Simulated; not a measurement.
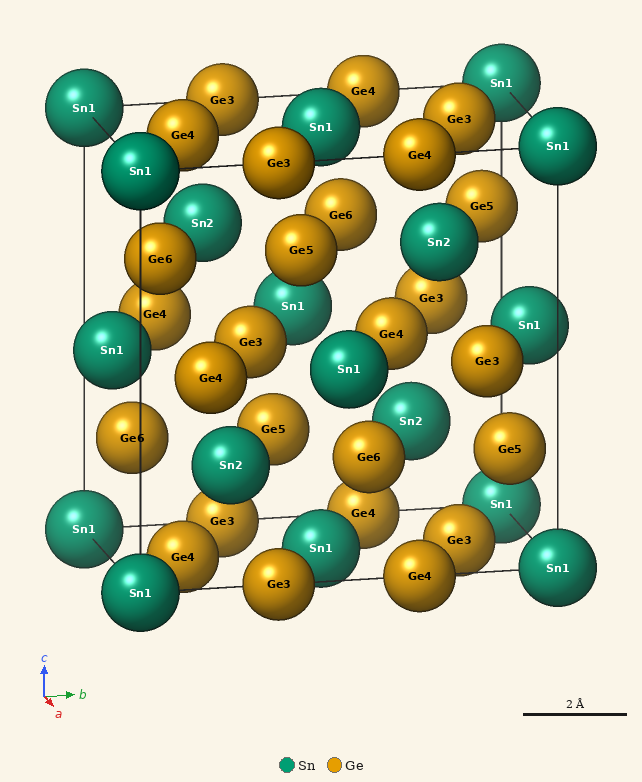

Figure 1. The input geometry (spheres-only view of the cell 4 times as large as that of the calculation, set on its symmetry axes, seen slightly off an axis; atoms are numbered from 1 in the order of the input).

## SnGe₂: geometry relaxation (part 1 of 3)

System: SnGe₂ (Fddd, 6 atoms in the cell).
Method: DFT PBE, scalar-relativistic, plane waves, PAW, no spin polarisation.

The structure was made by swapping elements on the sites of another compound; it need not be a known phase. It belongs to a series of runs on one base structure; here: Ti -> Sn on all its sites, cell and atoms relaxed. Figures and captions count atoms from 1; the log counts them from 0 in places.

The input:
```yaml
crystal:
  lattice:
    - [0.0, 4.2570284293, 4.1768148066]
    - [2.4452060347, 0.0, 4.1768148066]
    - [2.4452060347, 4.2570284293, 0.0]
  atoms:
    - { symbol: Sn, position: [0.0, 0.0, 0.0] }
    - { symbol: Sn, position: [0.25, 0.25, 0.25] }
    - { symbol: Ge, position: [0.6687903742, 0.6687903742, 0.3312096258] }
    - { symbol: Ge, position: [0.3312096258, 0.3312096258, 0.6687903742] }
    - { symbol: Ge, position: [0.5812096258, 0.5812096258, 0.9187903742] }
    - { symbol: Ge, position: [0.9187903742, 0.9187903742, 0.5812096258] }
basis:
  ecutwfc: 420
kpoints:
  mp_grid: { grid: [6, 6, 6] }
hamiltonian:
  xc: pbe
scf:
  occupations: { method: gaussian, width: 0.1 }
output:
  forces: true
  stress: true
  eigenvalues: true
relax:
  adjacent_minimum: "off"
  f_tol: 0.05
  max_steps: 60
  cell: { stress_tol: 0.5 }
```

Launched with:
```bash
dft run input.yaml --threads 1 --pin off --max-ram 2560MiB --backend cpu --events-out ev --progress --plain --runs-dir out
```

Output:
```
Engine: dft, aarch64-unknown-linux-gnu
Pseudopotentials: kind: paw
Pseudopotential: Sn, paw, valence charge 14, recommended cutoff 420 eV (normal), Sn.paw
Pseudopotential: Ge, paw, valence charge 14, recommended cutoff 420 eV (normal), Ge.paw
Functional definition: PBE
  parameter kappa = 0.804
  parameter beta = 0.06672455060314922
  exchange = pbe_x(kappa = kappa, mu = beta*pi^2/3)
  correlation = pbe_c(beta = beta)
Crystal: 6 atoms, lattice volume = 86.956 Å³
Basis set: ecut = 420 eV, 1687 PW (Γ), exchange–correlation on 80×72×72 points (8 copies of the dense FFT grid, shifted against one another)
Bands: 51, of which v1, the nominal top of the filled ones, is band 42 counted from 1 (41 counted from 0)
Symmetry: 8 space group operations
Space group: Fddd (ITA 70), of the structure as read, at distance tolerance 4.4e-5 Å
k-points: 46 of 216
Non-local potential: Sn, projectors of the file, l = 0: 2, l = 1: 2, l = 2: 2, l = 3: 2
Non-local potential: Ge, projectors of the file, l = 0: 2, l = 1: 2, l = 2: 3, l = 3: 1
PAW form: soft (Blöchl's): semilocal exchange-correlation on the pseudo side does not see the compensation charge
PAW one-centre angular grid: Sn, 590 points (default); XC on 64 Gauss nodes
PAW one-centre angular grid: Ge, 590 points (default); XC on 64 Gauss nodes
Initial density: superposition of atomic densities (neutral atoms: chi_scale 0, normalization atom), corrected by the library's trained network
Initial wavefunctions: pseudopotential atomic-orbital guess
Functional: x = pbe(κ = 0.804, μ = 0.2195149727645171), c = pbe(β = 0.06672455060314922)
SCF iter   1: F=—  HF=-29219.559052 eV  |F-HF|=—  |Δ(HF+E_count)|=         —  Δρ=2.42e-3  dr2=4.29e-3  ethr=1.77e-3  ⟨swp⟩=7.8  Hψ=9377  notcnv=0  defer=21
preconditioner: auto → Kerker (q_TF=auto, 2.713 Å⁻¹)  [metal: Δε(μ)=0.068 eV  Ē_g=22.721 eV  σ=0.100 eV  W_gap=0.34  n_scr=34 (ndim 8)  ℏωp=36.5 eV  f_vac=0.000  D(μ)=1.77/eV (n_scr^D=12)]
SCF iter   2: F=—  HF=-29219.553323 eV  |F-HF|=—  |Δ(HF+E_count)|=   5.73e-3  Δρ=2.06e-3  dr2=2.99e-3  ethr=5.10e-6  ⟨swp⟩=2.0  Hψ=4588  notcnv=0  defer=28
SCF iter   3: F=—  HF=-29219.552714 eV  |F-HF|=—  |Δ(HF+E_count)|=   6.09e-4  Δρ=9.89e-4  dr2=8.49e-4  ethr=3.56e-6  ⟨swp⟩=2.0  Hψ=3222  notcnv=0  defer=28
SCF iter   4: F=—  HF=-29219.552553 eV  |F-HF|=—  |Δ(HF+E_count)|=   1.61e-4  Δρ=4.72e-4  dr2=9.17e-5  ethr=1.01e-6  ⟨swp⟩=2.9  Hψ=4226  notcnv=0  defer=28
SCF iter   5: F=—  HF=-29219.552502 eV  |F-HF|=—  |Δ(HF+E_count)|=   5.15e-5  Δρ=2.90e-4  dr2=3.15e-5  ethr=1.09e-7  ⟨swp⟩=2.9  Hψ=4568  notcnv=0  defer=28
SCF iter   6: F=—  HF=-29219.552482 eV  |F-HF|=—  |Δ(HF+E_count)|=   2.01e-5  Δρ=5.86e-5  dr2=1.74e-6  ethr=3.75e-8  ⟨swp⟩=2.0  Hψ=4133  notcnv=0  defer=28
SCF iter   7: F=—  HF=-29219.552481 eV  |F-HF|=—  |Δ(HF+E_count)|=   7.35e-7  Δρ=1.36e-5  dr2=1.10e-7  ethr=2.07e-9  ⟨swp⟩=2.2  Hψ=3464  notcnv=0  defer=28
SCF iter   8: F=-29219.552481 eV  HF=-29219.552481 eV  |F-HF|=2.04e-8  |Δ(HF+E_count)|=   9.29e-8  Δρ=4.62e-6  dr2=1.13e-8  ethr=1.19e-10  ⟨swp⟩=8.4  Hψ=8712  notcnv=0
SCF 1 converged in 8 iterations: F = -29219.552481 eV  dr2 = 1.13e-8
  greatest PAW one-centre occupation: 0.998 electrons in one spin orbital (limit 2), on the Ge atom at site 4 (counted from 0), in its partial waves of l = 2
relax step   1: F+E_penalty+E_count = -29219.55248068 eV  Δ(F+E_penalty+E_count) = +0.000e0 eV  max|allowed force component| = 7.669e-1 eV/Å  Δτ_max = 0.0000 Å  P = +69.901 GPa  Ω = 86.956 Å³  (8 SCF iters, dr2 threshold 1.00e-7 eV, accepted)
Crystal: 6 atoms, lattice volume = 98.784 Å³
Basis set: ecut = 420 eV, 1933 PW (Γ), exchange–correlation on 80×72×72 points (8 copies of the dense FFT grid, shifted against one another)
Initial density: handed on by an earlier stage of this run
Initial wavefunctions: those handed on with the density
iter 1 solved again at ethr=2.56e-5 eV; its pass at ethr=3.10e-3 eV (dr2=2.15e-2 eV) is discarded
SCF iter   1: F=—  HF=-29223.461077 eV  |F-HF|=—  |Δ(HF+E_count)|=         —  Δρ=4.59e-3  dr2=2.19e-2  ethr=2.56e-5  ⟨swp⟩=1.5  Hψ=12647  notcnv=0
preconditioner: auto → Kerker (q_TF=auto, 2.656 Å⁻¹)  [metal: Δε(μ)=0.007 eV  Ē_g=22.180 eV  σ=0.100 eV  W_gap=0.04  n_scr=34 (ndim 8)  ℏωp=34.2 eV  f_vac=0.000  D(μ)=2.80/eV (n_scr^D=16)]
SCF iter   2: F=—  HF=-29223.459931 eV  |F-HF|=—  |Δ(HF+E_count)|=   1.15e-3  Δρ=3.04e-3  dr2=9.87e-3  ethr=2.56e-5  ⟨swp⟩=1.0  Hψ=2346  notcnv=0
SCF iter   3: F=—  HF=-29223.457870 eV  |F-HF|=—  |Δ(HF+E_count)|=   2.06e-3  Δρ=3.81e-4  dr2=1.14e-4  ethr=1.18e-5  ⟨swp⟩=2.4  Hψ=3498  notcnv=0
SCF iter   4: F=—  HF=-29223.457861 eV  |F-HF|=—  |Δ(HF+E_count)|=   9.60e-6  Δρ=1.03e-4  dr2=7.62e-6  ethr=1.36e-7  ⟨swp⟩=2.0  Hψ=4288  notcnv=0
SCF iter   5: F=—  HF=-29223.457854 eV  |F-HF|=—  |Δ(HF+E_count)|=   6.55e-6  Δρ=3.95e-5  dr2=9.52e-7  ethr=7.14e-10  ⟨swp⟩=7.6  Hψ=11003  notcnv=0
SCF iter   6: F=-29223.457854 eV  HF=-29223.457854 eV  |F-HF|=3.19e-8  |Δ(HF+E_count)|=   4.13e-8  Δρ=1.15e-5  dr2=8.26e-8  ethr=7.14e-10  ⟨swp⟩=5.0  Hψ=9279  notcnv=0
SCF 2 converged in 6 iterations: F = -29223.457854 eV  dr2 = 8.26e-8
relax step   2: F+E_penalty+E_count = -29223.45785426 eV  Δ(F+E_penalty+E_count) = -3.905e0 eV  max|allowed force component| = 4.552e-1 eV/Å  Δτ_max = 0.0160 Å  P = +36.708 GPa  Ω = 98.784 Å³  energy of the carried Pulay correction = -7.969e-3 eV  (6 SCF iters, dr2 threshold 6.00e-7 eV, accepted)
Crystal: 6 atoms, lattice volume = 110.785 Å³
Basis set: ecut = 420 eV, 2165 PW (Γ), exchange–correlation on 80×72×72 points (8 copies of the dense FFT grid, shifted against one another)
iter 1 solved again at ethr=1.77e-5 eV; its pass at ethr=3.10e-3 eV (dr2=1.49e-2 eV) is discarded
SCF iter   1: F=—  HF=-29225.489228 eV  |F-HF|=—  |Δ(HF+E_count)|=         —  Δρ=3.59e-3  dr2=1.54e-2  ethr=1.77e-5  ⟨swp⟩=1.6  Hψ=13448  notcnv=0
preconditioner: auto → Kerker (q_TF=auto, 2.605 Å⁻¹)  [metal: Δε(μ)=0.023 eV  Ē_g=21.679 eV  σ=0.100 eV  W_gap=0.13  n_scr=34 (ndim 8)  ℏωp=32.3 eV  f_vac=0.000  D(μ)=2.96/eV (n_scr^D=16)]
SCF iter   2: F=—  HF=-29225.488002 eV  |F-HF|=—  |Δ(HF+E_count)|=   1.23e-3  Δρ=2.40e-3  dr2=6.98e-3  ethr=1.77e-5  ⟨swp⟩=1.0  Hψ=2346  notcnv=0
SCF iter   3: F=—  HF=-29225.486854 eV  |F-HF|=—  |Δ(HF+E_count)|=   1.15e-3  Δρ=5.31e-4  dr2=2.17e-4  ethr=8.31e-6  ⟨swp⟩=2.8  Hψ=4315  notcnv=0
SCF iter   4: F=—  HF=-29225.486633 eV  |F-HF|=—  |Δ(HF+E_count)|=   2.21e-4  Δρ=1.59e-4  dr2=1.77e-5  ethr=2.59e-7  ⟨swp⟩=2.0  Hψ=4286  notcnv=0
SCF iter   5: F=—  HF=-29225.486638 eV  |F-HF|=—  |Δ(HF+E_count)|=   4.79e-6  Δρ=3.44e-5  dr2=1.06e-6  ethr=2.11e-8  ⟨swp⟩=2.9  Hψ=3538  notcnv=0
SCF iter   6: F=-29225.486638 eV  HF=-29225.486638 eV  |F-HF|=2.72e-9  |Δ(HF+E_count)|=   4.27e-8  Δρ=7.17e-6  dr2=4.81e-8  ethr=7.14e-10  ⟨swp⟩=5.8  Hψ=9003  notcnv=0
SCF 3 converged in 6 iterations: F = -29225.486638 eV  dr2 = 4.81e-8
  greatest PAW one-centre occupation: 0.998 electrons in one spin orbital (limit 2), on the Ge atom at site 5 (counted from 0), in its partial waves of l = 2
relax step   3: F+E_penalty+E_count = -29225.48663803 eV  Δ(F+E_penalty+E_count) = -2.029e0 eV  max|allowed force component| = 2.566e-1 eV/Å  Δτ_max = 0.0180 Å  P = +17.323 GPa  Ω = 110.785 Å³  energy of the carried Pulay correction = -1.509e-2 eV  (6 SCF iters, dr2 threshold 6.00e-7 eV, accepted)
Crystal: 6 atoms, lattice volume = 122.264 Å³
Basis set: ecut = 420 eV, 2399 PW (Γ), exchange–correlation on 80×72×72 points (8 copies of the dense FFT grid, shifted against one another)
iter 1 solved again at ethr=9.72e-6 eV; its pass at ethr=3.10e-3 eV (dr2=8.16e-3 eV) is discarded
SCF iter   1: F=—  HF=-29226.338853 eV  |F-HF|=—  |Δ(HF+E_count)|=         —  Δρ=2.73e-3  dr2=8.33e-3  ethr=9.72e-6  ⟨swp⟩=1.4  Hψ=12950  notcnv=0
preconditioner: auto → Kerker (q_TF=auto, 2.563 Å⁻¹)  [metal: Δε(μ)=0.011 eV  Ē_g=21.311 eV  σ=0.100 eV  W_gap=0.06  n_scr=34 (ndim 8)  ℏωp=30.8 eV  f_vac=0.000  D(μ)=3.04/eV (n_scr^D=16)]
SCF iter   2: F=—  HF=-29226.337684 eV  |F-HF|=—  |Δ(HF+E_count)|=   1.17e-3  Δρ=1.82e-3  dr2=3.88e-3  ethr=9.72e-6  ⟨swp⟩=2.0  Hψ=4127  notcnv=0
SCF iter   3: F=—  HF=-29226.337137 eV  |F-HF|=—  |Δ(HF+E_count)|=   5.47e-4  Δρ=5.47e-4  dr2=3.51e-4  ethr=4.62e-6  ⟨swp⟩=2.9  Hψ=4349  notcnv=0
SCF iter   4: F=—  HF=-29226.336955 eV  |F-HF|=—  |Δ(HF+E_count)|=   1.82e-4  Δρ=1.28e-4  dr2=1.49e-5  ethr=4.18e-7  ⟨swp⟩=2.0  Hψ=4278  notcnv=0
SCF iter   5: F=—  HF=-29226.336957 eV  |F-HF|=—  |Δ(HF+E_count)|=   2.32e-6  Δρ=2.30e-5  dr2=7.41e-7  ethr=1.77e-8  ⟨swp⟩=2.3  Hψ=3608  notcnv=0
SCF iter   6: F=-29226.336957 eV  HF=-29226.336957 eV  |F-HF|=2.97e-8  |Δ(HF+E_count)|=   2.97e-8  Δρ=7.85e-6  dr2=1.02e-7  ethr=7.14e-10  ⟨swp⟩=5.5  Hψ=8729  notcnv=0
SCF 4 converged in 6 iterations: F = -29226.336957 eV  dr2 = 1.02e-7
relax step   4: F+E_penalty+E_count = -29226.33695683 eV  Δ(F+E_penalty+E_count) = -8.503e-1 eV  max|allowed force component| = 1.563e-1 eV/Å  Δτ_max = 0.0198 Å  P = +5.538 GPa  Ω = 122.264 Å³  energy of the carried Pulay correction = -2.115e-2 eV  (6 SCF iters, dr2 threshold 6.00e-7 eV, accepted)
Crystal: 6 atoms, lattice volume = 130.009 Å³
Basis set: ecut = 420 eV, 2531 PW (Γ), exchange–correlation on 80×72×72 points (8 copies of the dense FFT grid, shifted against one another)
iter 1 solved again at ethr=1.11e-5 eV; its pass at ethr=3.10e-3 eV (dr2=9.35e-3 eV) is discarded
SCF iter   1: F=—  HF=-29226.507006 eV  |F-HF|=—  |Δ(HF+E_count)|=         —  Δρ=2.73e-3  dr2=9.72e-3  ethr=1.11e-5  ⟨swp⟩=1.9  Hψ=13400  notcnv=0
preconditioner: auto → Kerker (q_TF=auto, 2.537 Å⁻¹)  [metal: Δε(μ)=0.011 eV  Ē_g=21.122 eV  σ=0.100 eV  W_gap=0.06  n_scr=40 (ndim 8)  ℏωp=29.8 eV  f_vac=0.000  D(μ)=4.03/eV (n_scr^D=26)]
SCF iter   2: F=—  HF=-29226.504947 eV  |F-HF|=—  |Δ(HF+E_count)|=   2.06e-3  Δρ=1.84e-3  dr2=4.99e-3  ethr=1.11e-5  ⟨swp⟩=2.0  Hψ=3266  notcnv=0
SCF iter   3: F=—  HF=-29226.503979 eV  |F-HF|=—  |Δ(HF+E_count)|=   9.67e-4  Δρ=5.76e-4  dr2=5.45e-4  ethr=5.94e-6  ⟨swp⟩=2.4  Hψ=3973  notcnv=0
SCF iter   4: F=—  HF=-29226.503751 eV  |F-HF|=—  |Δ(HF+E_count)|=   2.28e-4  Δρ=1.34e-4  dr2=1.84e-5  ethr=6.49e-7  ⟨swp⟩=2.0  Hψ=4260  notcnv=0
SCF iter   5: F=—  HF=-29226.503758 eV  |F-HF|=—  |Δ(HF+E_count)|=   6.46e-6  Δρ=2.92e-5  dr2=1.29e-6  ethr=2.19e-8  ⟨swp⟩=2.0  Hψ=4200  notcnv=0
SCF iter   6: F=-29226.503757 eV  HF=-29226.503758 eV  |F-HF|=5.89e-8  |Δ(HF+E_count)|=   3.89e-8  Δρ=8.96e-6  dr2=1.22e-7  ethr=7.14e-10  ⟨swp⟩=6.4  Hψ=9430  notcnv=0
SCF 5 converged in 6 iterations: F = -29226.503757 eV  dr2 = 1.22e-7
relax step   5: F+E_penalty+E_count = -29226.50375747 eV  Δ(F+E_penalty+E_count) = -1.668e-1 eV  max|allowed force component| = 8.676e-2 eV/Å  Δτ_max = 0.0443 Å  P = -1.035 GPa  Ω = 130.009 Å³  energy of the carried Pulay correction = -2.488e-2 eV  (6 SCF iters, dr2 threshold 6.00e-7 eV, accepted)
Crystal: 6 atoms, lattice volume = 129.149 Å³
Basis set: ecut = 420 eV, 2523 PW (Γ), exchange–correlation on 80×72×72 points (8 copies of the dense FFT grid, shifted against one another)
iter 1 solved again at ethr=3.59e-7 eV; its pass at ethr=3.10e-3 eV (dr2=3.02e-4 eV) is discarded
SCF iter   1: F=—  HF=-29226.511783 eV  |F-HF|=—  |Δ(HF+E_count)|=         —  Δρ=3.77e-4  dr2=2.60e-4  ethr=3.59e-7  ⟨swp⟩=3.8  Hψ=12547  notcnv=0
preconditioner: auto → Kerker (q_TF=auto, 2.540 Å⁻¹)  [metal: Δε(μ)=0.015 eV  Ē_g=21.147 eV  σ=0.100 eV  W_gap=0.08  n_scr=36 (ndim 8)  ℏωp=29.9 eV  f_vac=0.000  D(μ)=4.12/eV (n_scr^D=26)]
SCF iter   2: F=—  HF=-29226.511770 eV  |F-HF|=—  |Δ(HF+E_count)|=   1.38e-5  Δρ=2.40e-4  dr2=1.13e-4  ethr=3.09e-7  ⟨swp⟩=2.0  Hψ=4281  notcnv=0
SCF iter   3: F=—  HF=-29226.511749 eV  |F-HF|=—  |Δ(HF+E_count)|=   2.04e-5  Δρ=7.44e-5  dr2=1.19e-5  ethr=1.35e-7  ⟨swp⟩=3.0  Hψ=4344  notcnv=0
SCF iter   4: F=-29226.511744 eV  HF=-29226.511744 eV  |F-HF|=6.54e-8  |Δ(HF+E_count)|=   5.64e-6  Δρ=2.20e-5  dr2=4.23e-7  ethr=7.14e-10  ⟨swp⟩=5.1  Hψ=12010  notcnv=0
SCF 6 converged in 4 iterations: F = -29226.511744 eV  dr2 = 4.23e-7
relax step   6: F+E_penalty+E_count = -29226.51174358 eV  Δ(F+E_penalty+E_count) = -7.986e-3 eV  max|allowed force component| = 5.916e-2 eV/Å  Δτ_max = 0.0070 Å  P = -0.453 GPa  Ω = 129.149 Å³  energy of the carried Pulay correction = -2.448e-2 eV  (4 SCF iters, dr2 threshold 6.00e-7 eV, accepted)
Crystal: 6 atoms, lattice volume = 128.184 Å³
Basis set: ecut = 420 eV, 2511 PW (Γ), exchange–correlation on 80×72×72 points (8 copies of the dense FFT grid, shifted against one another)
iter 1 solved again at ethr=2.50e-6 eV; its pass at ethr=3.10e-3 eV (dr2=2.10e-3 eV) is discarded
```

Cost: the PBE cell relaxation behind this (6 atoms in its input) took 2.8 min of wall time on one thread of Arm Neoverse V2, with a peak memory of 0.55 GiB. The host was shared with other jobs. The program was a development build.
